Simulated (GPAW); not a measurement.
## Cost against accuracy in the optics of ZnS

How far do the settings move the optical read-outs of ZnS? The cell comes from an older database entry, whose edges can differ from later determinations, mostly by under a per cent.

Calculated with GPAW 26.7.0; DFT, LDA, plane-wave PAW (GPAW data sets), scalar-relativistic, RPA, optical limit.

The database entry behind the starting cell differs from later determinations by our own check (about 0.1 % short), so it need not match the best structure at ambient conditions.

## 1. Set-up

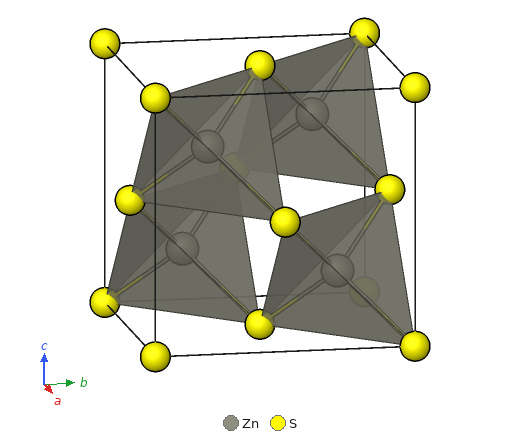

Start, viewed slightly off an axis; zinc grey, sulfur yellow. This picture shows the conventional cell, with its axes. Bonds to atoms that aren't drawn are left out. Some periodic images of atoms are drawn too.

## 2. Ground state

The self-consistent density comes first; it also tells whether there is a gap, which decides the occupations and the need for a Drude term.

This step: DFT, LDA, plane-wave PAW (GPAW data sets), scalar-relativistic, ground state (GPAW 26.7.0).

Input file gs.py:

```python
from ase import Atoms
from ase.dft.bandgap import bandgap
from gpaw import GPAW, PW, FermiDirac

atoms = Atoms(['Zn', 'S'],
              cell=[[0.000000000000, 2.702000000000, 2.702000000000],
                    [2.702000000000, 0.000000000000, 2.702000000000],
                    [2.702000000000, 2.702000000000, 0.000000000000]],
              scaled_positions=[[0.750000000000, 0.750000000000, 0.750000000000],
                                [0.000000000000, 0.000000000000, 0.000000000000]],
              pbc=[True, True, True])
atoms.calc = GPAW(mode=PW(500), xc='LDA', kpts={'size': (7, 7, 7), 'gamma': True},
                  occupations=FermiDirac(0.05), maxiter=150, txt='gs.txt')
print('energy (eV)', atoms.get_potential_energy())
print('Fermi level (eV)', atoms.calc.get_fermi_level())
print('valence electrons', atoms.calc.get_number_of_electrons())
print('gap (eV)', bandgap(atoms.calc, output=None)[0])
print('direct gap (eV)', bandgap(atoms.calc, direct=True, output=None)[0])
atoms.calc.write('gs.gpw')
```

Started as:

```bash
$ OMP_NUM_THREADS=1 python gs.py
```

Numbers of over 12 decimals in the logs are rounded to 6 here.

The log of the run:

```text
__  _  _
 | _ |_)|_||  |
 |__||  | ||/\| - 26.7.0

Versions:
  Python: 3.12.14
  ASE:    3.29.0
  Numpy:  2.5.5
  Scipy:  1.18.1
  Libxc:  7.0.0

Input parameters:
  mode=PW(ecut=500.0),
  kpts=MonkhorstPack(size=(7, 7, 7), gamma=True),
  maxiter=150,
  occupations=Occupations(name='fermi-dirac', width=0.05, fixmagmom=False),
  xc=XC(name='LDA')

Diagonalizing LCAO Hamiltonian
Converting LCAO to pw mode

[...]
|          1 |        -2.983 |     2.000 |
|          2 |        -2.983 |     2.000 |
[...]
|         11 |         9.691 |     0.000 |
|         12 |         9.691 |     0.000 |

Gap: 1.860 eV
Transition (v -> c):
  (s=0, k=0, n=8, [0.00, 0.00, 0.00]) -> (s=0, k=0, n=9, [0.00, 0.00, 0.00])
No difference between direct/indirect transitions

--- standard output ---
energy (eV) -8.267197
Fermi level (eV) 4.395373
valence electrons 18.0
gap (eV) 1.859937
direct gap (eV) 1.859937
[key lines of the parts left out:]
Converged in 9 steps
Free energy:      -8.267197
dipole moment: (-14.560054, -14.560054, -14.560054)  # |e|*Ang
```

Run time: 5 s. Hardware: 1 thread of Arm Neoverse V1, shared host; peak memory 0.13 GiB.

Read-outs, printed or worked out from the files:

| Quantity | Value |
| --- | --- |
| energy | -8.267 eV |
| Fermi energy | 4.395 eV |
| gap on the k-mesh | 1.860 eV |
| direct gap on the mesh | 1.860 eV |
| electrons | 18 |

There is a gap, 1.86 eV on this mesh (points off the mesh can give less), so no carriers' term is needed.

## 3. Bands for the response

At the fixed density, many empty bands are solved on the mesh of the response, since the spectrum sums over them.

This step: DFT, LDA, plane-wave PAW (GPAW data sets), scalar-relativistic, bands at fixed density (GPAW 26.7.0).

Input file nscf.py:

```python
from ase.dft.bandgap import bandgap
from gpaw import GPAW, FermiDirac

calc = GPAW('gs.gpw').fixed_density(kpts={'size': (11, 11, 11), 'gamma': True}, nbands=46, convergence={'bands': 40},
                                    occupations=FermiDirac(0.001), txt='nscf.txt')
print('gap (eV)', bandgap(calc, output=None)[0])
print('direct gap (eV)', bandgap(calc, direct=True, output=None)[0])
print('top band over the Fermi level (eV)', min(calc.get_eigenvalues(kpt=k)[39] for k in range(len(calc.get_ibz_k_points()))) - calc.get_fermi_level())
calc.write('full.gpw', mode='all')
```

Started as:

```bash
$ OMP_NUM_THREADS=1 python nscf.py
```

The log of the run:

```text
Diagonalizing LCAO Hamiltonian
Converting LCAO to pw mode
convergence criteria:
- Maximum integral of absolute [eigenst]ate change: 4e-08 eV^2 / valence electron
maximum number of iterations: 150

SCF iterations
|iter     |      energy | eigst |  dens |
|iter:   1||             | +3.91 |       |
|iter:   2||             | +2.71 |       |
|iter:   3||             | +1.96 |       |
[...]
|iter:  16||             | -6.64 |       |
|iter:  17||             | -7.13 |       |
|iter:  18||             | -7.64c|       |
SCF steps: 18
  __  _  _
 | _ |_)|_||  |
 |__||  | ||/\| - 26.7.0

Versions:
  Python: 3.12.14
  ASE:    3.29.0
  Numpy:  2.5.5
  Scipy:  1.18.1
  Libxc:  7.0.0

Input parameters:
  mode=PW(ecut=500.0),
  convergence={'bands': 40},
  gpts=array([20, 20, 20]),
  kpts=MonkhorstPack(size=(11, 11, 11), gamma=True),
  maxiter=150,
  nbands=46,
  occupations=Occupations(name='fermi-dirac', width=0.001, fixmagmom=False),
  parallel={},
  xc=XC(name='LDA')

--- standard output ---
gap (eV) 1.859937
direct gap (eV) 1.859937
top band over the Fermi level (eV) 40.766049
```

Elapsed: 62 s, on 1 thread; peak memory 0.19 GiB.

## 4. Dielectric function, RPA

Local fields let the induced charge screen the field inside the cell, which as a rule lowers ε, most along directions where the density is uneven.

This step: DFT, LDA, plane-wave PAW (GPAW data sets), scalar-relativistic, RPA, optical limit (GPAW 26.7.0).

Input file df.py:

```python
from gpaw.response.df import DielectricFunction

df = DielectricFunction('full.gpw', frequencies={'type': 'nonlinear', 'domega0': 0.03, 'omega2': 8},
                        ecut=50,
                        eta=0.15,
                        nbands=40,
                        txt='df.txt')
for direction in ['x']:
    df.get_dielectric_function(xc='RPA', direction=direction, filename=f'df_{direction}.csv')
```

Started as:

```bash
$ OMP_NUM_THREADS=1 python df.py
```

The log of the run:

```text
Using integrator: PointIntegrator
NonLinearFrequencyDescriptor(from 0.000 to 58.501 eV, 485 points)
Nonperiodic BCs:  [False False False]
Using integrator: PointIntegrator
NonLinearFrequencyDescriptor(from 0.000 to 58.501 eV, 485 points)
Nonperiodic BCs:  [False False False]

Calculating chi0 body with:
    Ground state adapter containing:
    Number of spins: 1
    Number of kpoints: 1331
    Number of irreducible kpoints: 56
    Number of completely occupied states: 9
    Number of partially occupied states: 9

    Linear response parametrization:
    q_c: [0.0, 0.0, 0.0]
[...]
Calculating chi0 optical extensions with:
    Ground state adapter containing:
    Number of spins: 1
    Number of kpoints: 1331
    Number of irreducible kpoints: 56
    Number of completely occupied states: 9
    Number of partially occupied states: 9

    Linear response parametrization:
    Number of frequency points: 485
    Planewave cutoff: 50.0
    Number of bands: 40
    Number of planewaves: 27
    Broadening (eta): 0.15
Integrating chi0 head and wings.

Symmetries of q_c:
    Direct symmetries (Uq -> q): 24
    Indirect symmetries (TUq -> q): 24
In total 48 allowed symmetries.

56 groups of equivalent kpoints. 95.792637% reduction.

Integral kind: spectral function wings
```

Elapsed: 6.9 s, on 1 thread; peak memory 0.23 GiB.

Read-outs, printed or worked out from the files:

| Property | Result |
| --- | --- |
| electronic dielectric constant ε∞, mean over x, y and z (by symmetry where fewer were run) | 6.038 |
| main peak of Im epsilon, first axis | 5.778 eV |

The Im ε, E ∥ x has structure finer than the step of the table below, so its rows give means over 1 eV, whole bins alone (the curve runs from 0 to 14.0 eV). Peaks (eV: height): 3.8: 5.26, 4.5: 7.02, 5.8: 10.5, 7.8: 6.39.

Values under the direct gap are tails of Lorentzian lines. Table of Im ε, E ∥ x by photon energy; means over each step:

```
photon energy (eV)  Im ε, E ∥ x
                 1       0.0917
                 2        0.696
                 3         1.81
                 4         4.67
                 5         6.20
                 6         9.55
                 7         5.38
                 8         5.45
                 9         3.63
                10         2.39
                11         2.02
                12         1.58
                13         1.23
```

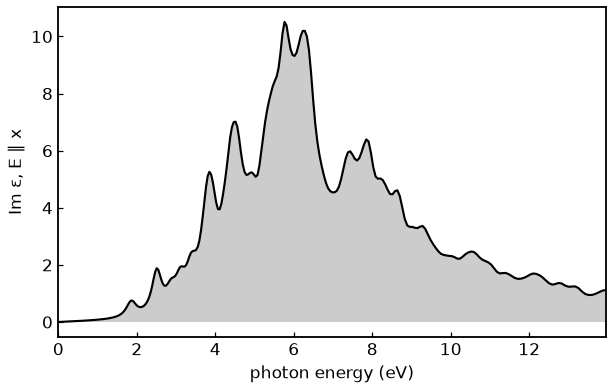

Im ε, E ∥ x, plotted against photon energy.

## 5. Scissors of 0.4 eV

A scissors shift moves all empty bands up rigidly, as a cheap stand-in for the quasiparticle correction.

df.py: that of step 4 with these lines changed.

```diff
@@ -6,2 +6,3 @@
                         nbands=40,
+                        eshift=0.4,
                         txt='df.txt')
```

Started as:

```bash
$ OMP_NUM_THREADS=1 python df.py
```

The log of the run:

```text
Using integrator: PointIntegrator
NonLinearFrequencyDescriptor(from 0.000 to 58.501 eV, 485 points)
Nonperiodic BCs:  [False False False]
Using integrator: PointIntegrator
NonLinearFrequencyDescriptor(from 0.000 to 58.501 eV, 485 points)
Nonperiodic BCs:  [False False False]

Calculating chi0 body with:
    Ground state adapter containing:
    Number of spins: 1
    Number of kpoints: 1331
    Number of irreducible kpoints: 56
    Number of completely occupied states: 9
    Number of partially occupied states: 9

    Linear response parametrization:
    q_c: [0.0, 0.0, 0.0]
[...]
Calculating chi0 optical extensions with:
    Ground state adapter containing:
    Number of spins: 1
    Number of kpoints: 1331
    Number of irreducible kpoints: 56
    Number of completely occupied states: 9
    Number of partially occupied states: 9

    Linear response parametrization:
    Number of frequency points: 485
    Planewave cutoff: 50.0
    Number of bands: 40
    Number of planewaves: 27
    Broadening (eta): 0.15
Integrating chi0 head and wings.

Symmetries of q_c:
    Direct symmetries (Uq -> q): 24
    Indirect symmetries (TUq -> q): 24
In total 48 allowed symmetries.

56 groups of equivalent kpoints. 95.792637% reduction.

Integral kind: spectral function wings
```

Elapsed: 6.9 s, on 1 thread; peak memory 0.23 GiB.

Read-outs, printed or worked out from the files:

| Property | Result |
| --- | --- |
| electronic dielectric constant ε∞, mean over x, y and z (by symmetry where fewer were run) | 5.700 |
| main peak of Im epsilon, first axis | 6.180 eV |

The Im ε has structure finer than the step of the table below, so its rows give means over 1 eV, whole bins alone (the curve runs from 0 to 14.0 eV). Peaks (eV: height): base run 3.8: 5.26, 4.5: 7.02, 5.8: 10.5, 7.8: 6.39; scissors of 0.4 eV 4.2: 5.26, 4.9: 7.04, 6.2: 10.5, 8.3: 6.43.

The runs together. Table of Im ε by photon energy; means over each step:

```
photon energy (eV)  base run  scissors of 0.4 eV
                 1    0.0917              0.0578
                 2     0.696               0.369
                 3      1.81                1.33
                 4      4.67                3.34
                 5      6.20                5.59
                 6      9.55                8.55
                 7      5.38                7.05
                 8      5.45                5.71
                 9      3.63                4.29
                10      2.39                2.76
                11      2.02                2.27
                12      1.58                1.65
                13      1.23                1.42
```

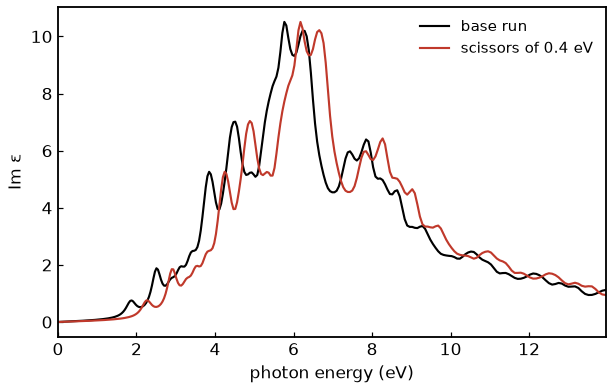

Im ε against photon energy.

ε∞ goes from 6.04 to 5.70 and the main peak goes from 5.78 to 6.18 eV, at about the same cost with the bands' step included (this step alone took 6.9 s, against 6.9 s).

## 6. Scissors of 0.8 eV

The gap is opened by hand; the transitions move up and the static response falls.

df.py: that of step 5 with these lines changed.

```diff
@@ -6,3 +6,3 @@
                         nbands=40,
-                        eshift=0.4,
+                        eshift=0.8,
                         txt='df.txt')
```

Started as:

```bash
$ OMP_NUM_THREADS=1 python df.py
```

The log of the run:

```text
Using integrator: PointIntegrator
NonLinearFrequencyDescriptor(from 0.000 to 58.501 eV, 485 points)
Nonperiodic BCs:  [False False False]
Using integrator: PointIntegrator
NonLinearFrequencyDescriptor(from 0.000 to 58.501 eV, 485 points)
Nonperiodic BCs:  [False False False]

Calculating chi0 body with:
    Ground state adapter containing:
    Number of spins: 1
    Number of kpoints: 1331
    Number of irreducible kpoints: 56
    Number of completely occupied states: 9
    Number of partially occupied states: 9

    Linear response parametrization:
    q_c: [0.0, 0.0, 0.0]
[...]
Calculating chi0 optical extensions with:
    Ground state adapter containing:
    Number of spins: 1
    Number of kpoints: 1331
    Number of irreducible kpoints: 56
    Number of completely occupied states: 9
    Number of partially occupied states: 9

    Linear response parametrization:
    Number of frequency points: 485
    Planewave cutoff: 50.0
    Number of bands: 40
    Number of planewaves: 27
    Broadening (eta): 0.15
Integrating chi0 head and wings.

Symmetries of q_c:
    Direct symmetries (Uq -> q): 24
    Indirect symmetries (TUq -> q): 24
In total 48 allowed symmetries.

56 groups of equivalent kpoints. 95.792637% reduction.

Integral kind: spectral function wings
```

It took 6.8 s on 1 thread; peak memory 0.22 GiB.

Numbers from this step:

```
electronic dielectric constant ε∞, mean over x, y and z (by symmetry where fewer were run) : 5.414
main peak of Im epsilon, first axis                                                        : 6.581 eV
```

The Im ε has structure finer than the step of the table below, so its rows give means over 1 eV, whole bins alone (the curve runs from 0 to 14.0 eV). Peaks (eV: height): base run 3.8: 5.26, 4.5: 7.02, 5.8: 10.5, 7.8: 6.39; scissors of 0.8 eV 4.7: 5.26, 5.3: 7.02, 6.6: 10.5, 8.6: 6.40.

The runs together. The Im ε by photon energy; means over each step:

```
photon energy (eV)  base run  scissors of 0.8 eV
                 1    0.0917              0.0419
                 2     0.696               0.159
                 3      1.81               0.965
                 4      4.67                2.11
                 5      6.20                5.36
                 6      9.55                6.72
                 7      5.38                9.07
                 8      5.45                5.26
                 9      3.63                5.24
                10      2.39                3.28
                11      2.02                2.36
                12      1.58                1.87
                13      1.23                1.55
```

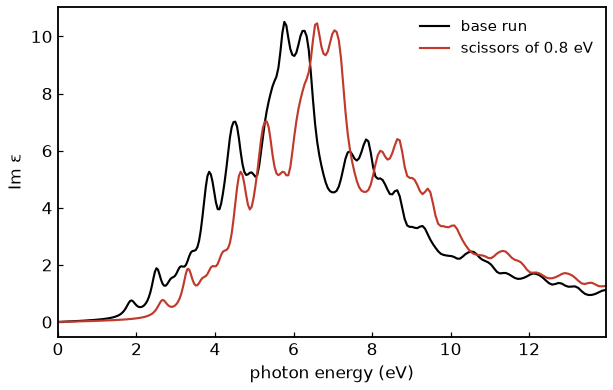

Im ε against photon energy.

ε∞ goes from 6.04 to 5.41 and the main peak goes from 5.78 to 6.58 eV, at about the same cost with the bands' step included (this step alone took 6.8 s, against 6.9 s).

## 7. Scissors of 1.2 eV

df.py: that of step 6 with these lines changed.

```diff
@@ -6,3 +6,3 @@
                         nbands=40,
-                        eshift=0.8,
+                        eshift=1.2,
                         txt='df.txt')
```

Started as:

```bash
$ OMP_NUM_THREADS=1 python df.py
```

The log of the run:

```text
Using integrator: PointIntegrator
NonLinearFrequencyDescriptor(from 0.000 to 58.501 eV, 485 points)
Nonperiodic BCs:  [False False False]
Using integrator: PointIntegrator
NonLinearFrequencyDescriptor(from 0.000 to 58.501 eV, 485 points)
Nonperiodic BCs:  [False False False]

Calculating chi0 body with:
    Ground state adapter containing:
    Number of spins: 1
    Number of kpoints: 1331
    Number of irreducible kpoints: 56
    Number of completely occupied states: 9
    Number of partially occupied states: 9

    Linear response parametrization:
    q_c: [0.0, 0.0, 0.0]
[...]
Calculating chi0 optical extensions with:
    Ground state adapter containing:
    Number of spins: 1
    Number of kpoints: 1331
    Number of irreducible kpoints: 56
    Number of completely occupied states: 9
    Number of partially occupied states: 9

    Linear response parametrization:
    Number of frequency points: 485
    Planewave cutoff: 50.0
    Number of bands: 40
    Number of planewaves: 27
    Broadening (eta): 0.15
Integrating chi0 head and wings.

Symmetries of q_c:
    Direct symmetries (Uq -> q): 24
    Indirect symmetries (TUq -> q): 24
In total 48 allowed symmetries.

56 groups of equivalent kpoints. 95.792637% reduction.

Integral kind: spectral function wings
```

The job ended after 7.2 s (1 thread; peak memory 0.22 GiB).

This step gave:

| Quantity | Value |
| --- | --- |
| electronic dielectric constant ε∞, mean over x, y and z (by symmetry where fewer were run) | 5.164 |
| main peak of Im epsilon, first axis | 6.982 eV |

The Im ε has structure finer than the step of the table below, so its rows give means over 1 eV, whole bins alone (the curve runs from 0 to 14.0 eV). Peaks (eV: height): base run 3.8: 5.26, 4.5: 7.02, 5.8: 10.5, 7.8: 6.39; scissors of 1.2 eV 5.7: 7.04, 7.0: 10.5, 9.1: 6.43.

The runs together. Im ε against photon energy; means over each step:

```
photon energy (eV)  base run  scissors of 1.2 eV
                 1    0.0917              0.0322
                 2     0.696              0.0899
                 3      1.81               0.479
                 4      4.67                1.61
                 5      6.20                3.87
                 6      9.55                5.94
                 7      5.38                9.32
                 8      5.45                6.08
                 9      3.63                5.73
                10      2.39                3.98
                11      2.02                2.57
                12      1.58                2.19
                13      1.23                1.64
```

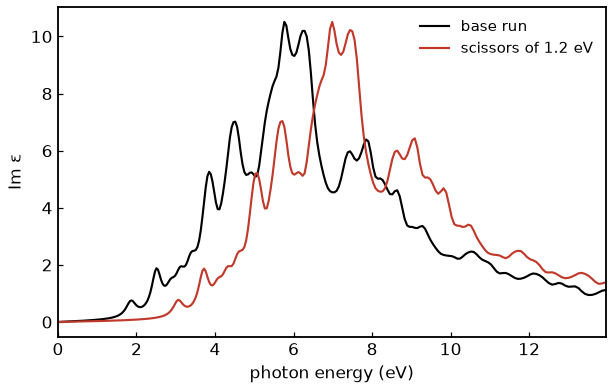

Im ε against photon energy.

ε∞ goes from 6.04 to 5.16 and the main peak goes from 5.78 to 6.98 eV, at about the same cost with the bands' step included (this step alone took 7.2 s, against 6.9 s).

## 8. Scissors of 1.6 eV

df.py: that of step 7 with these lines changed.

```diff
@@ -6,3 +6,3 @@
                         nbands=40,
-                        eshift=1.2,
+                        eshift=1.6,
                         txt='df.txt')
```

Started as:

```bash
$ OMP_NUM_THREADS=1 python df.py
```

The log of the run:

```text
Using integrator: PointIntegrator
NonLinearFrequencyDescriptor(from 0.000 to 58.501 eV, 485 points)
Nonperiodic BCs:  [False False False]
Using integrator: PointIntegrator
NonLinearFrequencyDescriptor(from 0.000 to 58.501 eV, 485 points)
Nonperiodic BCs:  [False False False]

Calculating chi0 body with:
    Ground state adapter containing:
    Number of spins: 1
    Number of kpoints: 1331
    Number of irreducible kpoints: 56
    Number of completely occupied states: 9
    Number of partially occupied states: 9

    Linear response parametrization:
    q_c: [0.0, 0.0, 0.0]
[...]
Calculating chi0 optical extensions with:
    Ground state adapter containing:
    Number of spins: 1
    Number of kpoints: 1331
    Number of irreducible kpoints: 56
    Number of completely occupied states: 9
    Number of partially occupied states: 9

    Linear response parametrization:
    Number of frequency points: 485
    Planewave cutoff: 50.0
    Number of bands: 40
    Number of planewaves: 27
    Broadening (eta): 0.15
Integrating chi0 head and wings.

Symmetries of q_c:
    Direct symmetries (Uq -> q): 24
    Indirect symmetries (TUq -> q): 24
In total 48 allowed symmetries.

56 groups of equivalent kpoints. 95.792637% reduction.

Integral kind: spectral function wings
```

Run time: 7 s. Hardware: 1 thread; peak memory 0.22 GiB.

Read-outs, printed or worked out from the files:

```
electronic dielectric constant ε∞, mean over x, y and z (by symmetry where fewer were run) : 4.946
main peak of Im epsilon, first axis                                                        : 7.382 eV
```

(Part 1 of 2 ends here.)

[Machine, clock and banner lines and Python warnings are left out of the logs.]

[Logs are printed without paths, hosts, clocks, repeated set-up lines and the standing remarks that a program may print on its own settings, such as how far it seeks lower states.]

[Hosts, paths, dates, database ids (printed as entryN), source tags and the programs' standing remarks are cut or masked in the printed files.]
